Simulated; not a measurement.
# C: a failed or faulty run and its cure

System: C (P6₃/mmc, 4 atoms in the cell).
Method of run A: DFT, PBE, plane waves, PAW.

The structure was made by a generator, so it may or may not be a known phase. Text and figures count atoms from 1; the logs count them from 0 in places.

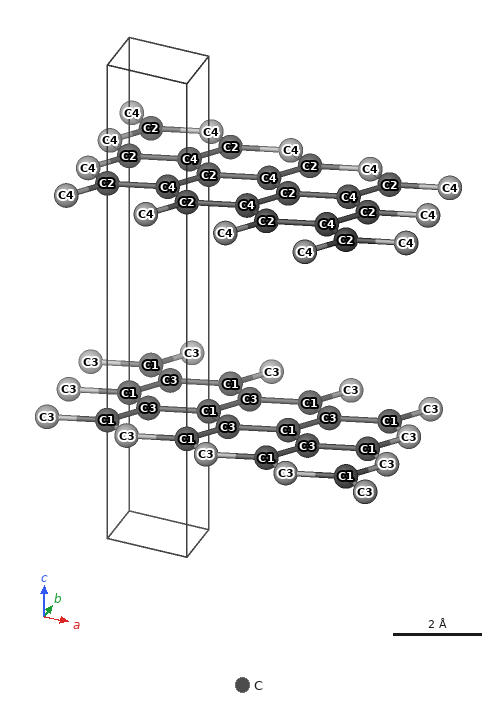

Figure 1. The input geometry (ball-and-stick view of the cell of the calculation, repeated 3 × 2 × 1, seen slightly off an axis; neighbours outside the cell are drawn fainter; atoms are numbered from 1 in the order of the input). An atom can appear more than once, as a periodic image.

## The input, run A
```yaml
crystal:
  lattice:
    - [2.4400697941, 0.0, 0.0]
    - [-1.2200348971, 2.1131624287, 0.0]
    - [0.0, 0.0, 11.2261761118]
  atoms:
    - { symbol: C, position: [0.0, 0.0, 0.25] }
    - { symbol: C, position: [0.0, 0.0, 0.75] }
    - { symbol: C, position: [0.3333333333, 0.6666666667, 0.25] }
    - { symbol: C, position: [0.6666666667, 0.3333333333, 0.75] }
basis:
  ecutwfc: 420
kpoints:
  mp_grid: { grid: [24, 24, 4] }
hamiltonian:
  xc: pbe
scf:
  occupations: { method: gaussian, width: 0.1 }
  convergence: { dr2_threshold: 0.0 }
  max_iter: 80
output:
  forces: true
  eigenvalues: true
  stress: true
relax:
  adjacent_minimum: "off"
  f_tol: 0.01
  max_steps: 30
  cell: { stress_tol: 0.1, fix: [volume] }
```

Launched with:
```bash
dft run input.yaml --threads 1 --pin off --max-ram 2560MiB --backend cpu --events-out ev --progress --plain --runs-dir out
```

Hardware: 1 thread of Intel Xeon @ 2.70GHz, 189 GiB of memory available, shared host.

## Output (run A)
```
Error: invalid value for `scf.convergence.dr2_threshold`: must be finite and > 0; got 0 eV
```

### What should be changed in this input?

A setting was made wrong on purpose: a threshold that can't be met (`scf.convergence.dr2_threshold`). The program refused the input: “invalid value for `scf.convergence.dr2_threshold`: must be finite and > 0; got 0 eV”

A run of the same system that converges differs from this input as follows (lines with − go, lines with + come):
```diff
-  convergence: { dr2_threshold: 0.0 }
-  max_iter: 80
```

## Output, shortened to warnings, some set-up lines, iterations and results (run B)
```
Basis set: ecut = 420 eV, 1087 PW (Γ), exchange–correlation on 36×36×160 points (8 copies of the dense FFT grid, shifted against one another)
Symmetry: 24 space group operations
k-points: 183 of 2304
Initial density: superposition of atomic densities (neutral atoms: chi_scale 0, normalization atom), corrected by the library's trained network
[...]
SCF iter   1: F=—  HF=-1003.739428 eV  |F-HF|=—  |Δ(HF+E_count)|=         —  Δρ=2.86e-3  dr2=3.72e-3  ethr=1.77e-3  ⟨swp⟩=5.7  Hψ=13401  notcnv=0
SCF iter   2: F=—  HF=-1003.739375 eV  |F-HF|=—  |Δ(HF+E_count)|=   5.23e-5  Δρ=8.58e-4  dr2=5.74e-4  ethr=2.33e-5  ⟨swp⟩=2.0  Hψ=5604  notcnv=0
SCF iter   3: F=—  HF=-1003.739099 eV  |F-HF|=—  |Δ(HF+E_count)|=   2.76e-4  Δρ=1.21e-4  dr2=3.39e-6  ethr=3.59e-6  ⟨swp⟩=2.1  Hψ=3661  notcnv=0
SCF iter   4: F=—  HF=-1003.739110 eV  |F-HF|=—  |Δ(HF+E_count)|=   1.10e-5  Δρ=8.38e-6  dr2=1.89e-8  ethr=2.12e-8  ⟨swp⟩=2.2  Hψ=3742  notcnv=0
SCF iter   5: F=-1003.739110 eV  HF=-1003.739110 eV  |F-HF|=1.18e-10  |Δ(HF+E_count)|=   1.32e-8  Δρ=9.90e-7  dr2=2.76e-10  ethr=1.18e-10  ⟨swp⟩=2.5  Hψ=3969  notcnv=0
[... 27 lines ...]
SCF iter   1: F=—  HF=-1003.771611 eV  |F-HF|=—  |Δ(HF+E_count)|=         —  Δρ=3.88e-6  dr2=2.97e-9  ethr=5.13e-8  ⟨swp⟩=3.5  Hψ=20520  notcnv=0
SCF iter   2: F=—  HF=-1003.771614 eV  |F-HF|=—  |Δ(HF+E_count)|=   3.28e-6  Δρ=8.34e-7  dr2=4.44e-10  ethr=1.86e-11  ⟨swp⟩=3.1  Hψ=4460  notcnv=0
SCF iter   3: F=-1003.771614 eV  HF=-1003.771614 eV  |F-HF|=6.14e-12  |Δ(HF+E_count)|=  1.92e-10  Δρ=1.52e-7  dr2=4.23e-12  ethr=1.00e-12  ⟨swp⟩=6.9  Hψ=10815  notcnv=0
SCF 6 converged in 3 iterations: F = -1003.771614 eV  dr2 = 4.23e-12
relax step   6: F+E_penalty+E_count = -1003.77161410 eV  Δ(F+E_penalty+E_count) = +2.788e-5 eV  max|allowed force component| = 2.058e-16 eV/Å  Δτ_max = 0.0000 Å  P = -0.040 …
basis re-selected at this cell: Δ(F+E_penalty+E_count) = +2.788e-5 eV, ΔP = -0.001 GPa vs the last step (what re-selecting the basis moved, of the pressure what is left beyond the Pulay correction that the steps carried, after the strain that the cell walked since its last selection, with what the …
SCF converged after 3 iterations
Free energy (F): -1003.771614 eV
Harris-Foulkes:  -1003.771614 eV  (|F-HF|=6.14e-12)
Internal energy: -1003.770834 eV  (E = F + TS)
E sigma→0 (E₀):  -1003.771224 eV
Entropy (-TS):   -0.000780 eV (-0.195 meV/atom)
Fermi energy:    2.623574 eV
--- Per-component energies (eV) ---
  E_band       = -104.381825
  E_kinetic    = 363.173881
  E_local      = -1323.446924  (includes V_loc(G=0)·N_el)
  E_nonlocal   = 109.130818
  E_hartree    = 505.700395
  E_xc         = -191.820750
  E_vxc        = -237.454901  (∫ρ·V_xc dr)
  E_paw        = -397.352360  (= ΣΔE_a)
  E_vpaw       = -27.185558  (= ΣTr[D̂ρ^β])
  E_aug_tail   = 0.000030  (compensation charges beyond the density's cutoff)
  E_ewald      = -69.155924
  E_smearing   = -0.000780  (= −TS)
  E_closure    = 0.000000  (closes the sum)
  Σ components = -1003.771614   (vs F -1003.771614, Δ=0.00e0)
--- Forces (eV/Å), atoms counted from 1 ---
  atom   1  C     -0.00000000    -0.00000000    -0.00000000
  atom   2  C      0.00000000     0.00000000     0.00000000
  atom   3  C      0.00000000    -0.00000000     0.00000000
  atom   4  C      0.00000000    -0.00000000    -0.00000000
  max |Σ_I F_I| component: 1.85e-16 eV/Å
--- Stress (GPa, compression-positive) ---
       -0.039299      -0.000000      -0.000000
       -0.000000      -0.039299       0.000000
       -0.000000       0.000000      -0.042868
  P = ⅓ Tr σ = -0.0405 GPa (-0.405 kbar)
--- Relaxed structure (4 steps of the walk, 4 accepted, 2 SCFs on fresh bases) ---
  F+E_penalty+E_count = -1003.77161410 eV   max|allowed force component| = 2.058e-16 eV/Å   (the final SCF, on the basis selected at the relaxed cell)
  cell:  # Å, volume = 57.8851 Å³
    - [2.466631109221973, 2.918181017442846e-11, -1.3110188317737201e-33]
    - [-1.2333155546362584, 2.1361652023366258, 6.555094159002921e-34]
    - [-6.0316833260084924e-33, 0.0, 10.985705171381449]
  atoms:
    - { symbol: C, position: [1.6131570686963866e-32, 2.6369753834697136e-32, 0.25] }
[...]
```

## The two runs side by side

| quantity | run A | run B |
| --- | --- | --- |
| outcome | refused | converged |
| free energy per atom (eV) | – | −250.9429 |
| gap on the mesh (eV) | – | 0.00 |
| pressure (GPa) | – | −0.04 |
| volume per atom (Å³) | – | 14.47 |
| largest force (eV/Å) | – | 0.000 |
| SCF iterations | – | 25 |
| irreducible k-points | – | 183 |
